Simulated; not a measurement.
**Single-point calculation, with input and output: ZnSe**

System: ZnSe (F-43m, 2 atoms in the cell).
Method: DFT PBE, scalar-relativistic, plane waves, PAW, no spin polarisation.

The structure derives from a Materials Project entry.

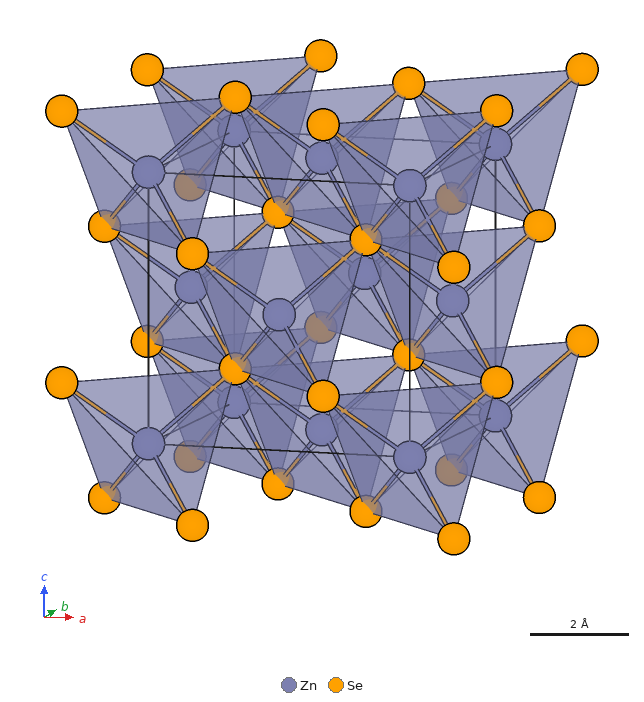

Figure 1. The structure (polyhedral view of the cell 4 times as large as that of the calculation, set on its symmetry axes, seen slightly off an axis; polyhedra are completed across the faces of the cell).

Input
```yaml
crystal:
  lattice:
    - [0.0, 2.8324425407, 2.8324425407]
    - [2.8324425407, 0.0, 2.8324425407]
    - [2.8324425407, 2.8324425407, 0.0]
  atoms:
    - { symbol: Zn, position: [0.0, 0.0, 0.0] }
    - { symbol: Se, position: [0.75, 0.75, 0.75] }
basis:
  ecutwfc: 420
kpoints:
  mp_grid: { grid: [6, 6, 6] }
hamiltonian:
  xc: pbe
scf:
  occupations: { method: gaussian, width: 0.1 }
output:
  forces: true
  stress: true
  eigenvalues: true
```

Hardware: 8 threads of Arm Neoverse V1, 24 GiB of memory available, shared host.

Run as:
```bash
dft run input.yaml --threads 8 --pin off --max-ram 16384MiB --backend cpu --events-out ev --progress --plain --runs-dir out
```

Output
```
Engine: dft, aarch64-unknown-linux-gnu
Pseudopotentials: kind: paw
Pseudopotential: Zn, paw, valence charge 12, recommended cutoff 420 eV (normal), Zn.paw
Pseudopotential: Se, paw, valence charge 16, recommended cutoff 420 eV (normal), Se.paw
Functional definition: PBE
  parameter kappa = 0.804
  parameter beta = 0.06672455060314922
  exchange = pbe_x(kappa = kappa, mu = beta*pi^2/3)
  correlation = pbe_c(beta = beta)
Crystal: 2 atoms, lattice volume = 45.448 Å³
Basis set: ecut = 420 eV, 893 PW (Γ), exchange–correlation on 54×54×54 points (8 copies of the dense FFT grid, shifted against one another)
Bands: 18, of which v1, the nominal top of the filled ones, is band 14 counted from 1 (13 counted from 0)
Symmetry: 24 space group operations
Space group: F-43m (ITA 216), of the structure as read, at distance tolerance 3.6e-5 Å
k-points: 16 of 216 (time reversal used)
Non-local potential: Zn, projectors of the file, l = 0: 2, l = 1: 2, l = 2: 3, l = 3: 1
Non-local potential: Se, projectors of the file, l = 0: 2, l = 1: 2, l = 2: 3, l = 3: 1
PAW form: soft (Blöchl's): semilocal exchange-correlation on the pseudo side does not see the compensation charge
PAW one-centre angular grid: Zn, 590 points (default); XC on 64 Gauss nodes
PAW one-centre angular grid: Se, 590 points (default); XC on 64 Gauss nodes
Initial density: superposition of atomic densities (neutral atoms: chi_scale 0, normalization atom), corrected by the library's trained network
Initial wavefunctions: pseudopotential atomic-orbital guess
Functional: x = pbe(κ = 0.804, μ = 0.2195149727645171), c = pbe(β = 0.06672455060314922)
SCF iter   1: F=—  HF=-8789.520254 eV  |F-HF|=—  |Δ(HF+E_count)|=         —  Δρ=6.52e-4  dr2=2.63e-4  ethr=1.77e-3  ⟨swp⟩=5.2  Hψ=1439  notcnv=0
preconditioner: auto → none  [insulator: Δε(μ)=1.287 eV  Ē_g=11.925 eV  σ=0.100 eV  W_gap=1.00  n_scr=14 (ndim 8)  ℏωp=23.4 eV  f_vac=0.121  D(μ)=0.00/eV (n_scr^D=0)  ε∞_Penn≈4.8]
SCF iter   2: F=—  HF=-8789.520167 eV  |F-HF|=—  |Δ(HF+E_count)|=   8.67e-5  Δρ=3.20e-4  dr2=2.53e-5  ethr=9.40e-7  ⟨swp⟩=2.0  Hψ=640  notcnv=0
SCF iter   3: F=—  HF=-8789.520182 eV  |F-HF|=—  |Δ(HF+E_count)|=   1.53e-5  Δρ=1.44e-4  dr2=4.42e-6  ethr=9.04e-8  ⟨swp⟩=2.2  Hψ=481  notcnv=0
SCF iter   4: F=—  HF=-8789.520185 eV  |F-HF|=—  |Δ(HF+E_count)|=   2.24e-6  Δρ=6.66e-5  dr2=7.14e-7  ethr=1.58e-8  ⟨swp⟩=2.0  Hψ=416  notcnv=0
SCF iter   5: F=—  HF=-8789.520187 eV  |F-HF|=—  |Δ(HF+E_count)|=   2.78e-6  Δρ=1.97e-5  dr2=1.86e-7  ethr=2.55e-9  ⟨swp⟩=2.0  Hψ=512  notcnv=0
SCF iter   6: F=-8789.520188 eV  HF=-8789.520188 eV  |F-HF|=9.33e-9  |Δ(HF+E_count)|=   1.83e-7  Δρ=3.78e-6  dr2=4.49e-9  ethr=3.57e-10  ⟨swp⟩=5.7  Hψ=1345  notcnv=0
SCF 1 converged in 6 iterations: F = -8789.520188 eV  dr2 = 4.49e-9
  greatest PAW one-centre occupation: 1.000 electrons in one spin orbital (limit 2), on the Se atom at site 1 (counted from 0), in its partial waves of l = 2
SCF converged after 6 iterations
Free energy (F): -8789.520188 eV
Harris-Foulkes:  -8789.520188 eV  (|F-HF|=9.33e-9)
Internal energy: -8789.520188 eV  (E = F + TS)
E sigma→0 (E₀):  -8789.520188 eV
Fermi energy:    7.452004 eV
--- Per-component energies (eV) ---
  E_band       = -380.897535
  E_kinetic    = 250.209467
  E_local      = -4388.882431  (includes V_loc(G=0)·N_el)
  E_nonlocal   = 18.349250
  E_hartree    = 2033.920580
  E_xc         = -241.540262
  E_vxc        = -150.342045  (∫ρ·V_xc dr)
  E_paw        = -3739.329030  (= ΣΔE_a)
  E_vpaw       = -178.071314  (= ΣTr[D̂ρ^β])
  E_aug_tail   = -0.000894  (compensation charges beyond the density's cutoff)
  E_ewald      = -2722.246868
  E_smearing   = -0.000000  (= −TS)
  E_closure    = 0.000000  (closes the sum)
  Σ components = -8789.520188   (vs F -8789.520188, Δ=0.00e0)
--- Forces (eV/Å), atoms counted from 1 ---
  atom   1  Zn    -0.00000000     0.00000000     0.00000000
  atom   2  Se     0.00000000    -0.00000000     0.00000000
  max |Σ_I F_I| component: 1.85e-16 eV/Å
--- Stress (GPa, compression-positive) ---
        2.221881      -0.000000      -0.000000
       -0.000000       2.221881       0.000000
       -0.000000       0.000000       2.221881
  P = ⅓ Tr σ = 2.2219 GPa (22.219 kbar)
--- Band table (eV; the first three rows and the last of 16) ---
  k-point 0: bands = ["-40.0477", "-40.0477", "-40.0477", "-40.0432", "-40.0432", "-6.4695", "0.2545", "0.2545", "0.2545", "0.6268", "0.6268", "6.8016", "6.8016", "6.8016", "8.0940", "12.6094", "12.6094", "12.6094"]
  k-point 1: bands = ["-40.0477", "-40.0476", "-40.0476", "-40.0432", "-40.0432", "-6.2946", "0.2707", "0.2812", "0.2812", "0.6250", "0.6250", "4.8952", "6.5484", "6.5484", "9.3557", "12.6776", "13.0123", "13.0123"]
  k-point 2: bands = ["-40.0476", "-40.0475", "-40.0475", "-40.0432", "-40.0432", "-5.9019", "0.3261", "0.3261", "0.4249", "0.6333", "0.6333", "2.7403", "6.1197", "6.1197", "9.4847", "13.2844", "13.2844", "14.3743"]
  k-point 15: bands = ["-40.0477", "-40.0474", "-40.0473", "-40.0433", "-40.0431", "-5.4049", "0.3523", "0.4723", "0.5452", "0.6410", "0.8982", "2.0909", "4.1719", "4.2427", "11.2702", "11.6130", "15.0740", "15.4107"]
```

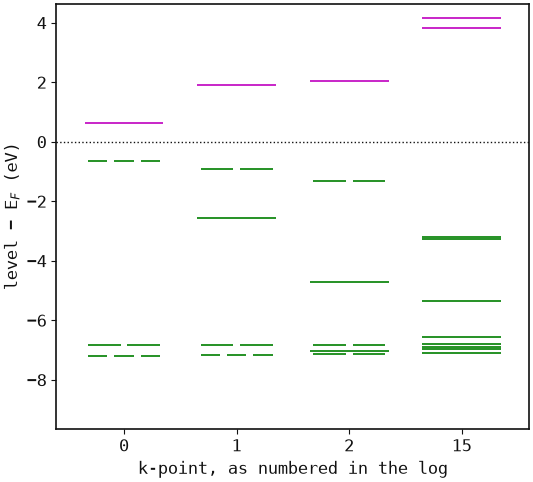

Figure 2. Kohn–Sham levels near the Fermi level (dotted) at the few k-points that the log prints; levels within 0.02 eV of each other stand side by side. Among these points the highest filled and lowest empty levels are 1.29 eV apart, which is the gap on the mesh.

Summary

```tsv
quantity	value
outcome	converged
space group (tolerance 0.01 Å)	F-43m (216)
electrons treated	28
free energy	−8789.5202 eV
Fermi energy	7.452 eV
gap on the k-point mesh	1.29 eV
pressure	2.22 GPa
largest force (length of the vector)	under 0.001 eV/Å
peak memory	0.34 GiB
```

Timing: the PBE single point behind this (2 atoms in its input) took 0.41 s on 8 threads of Arm Neoverse V1. The machine was shared, and the program was a development build.
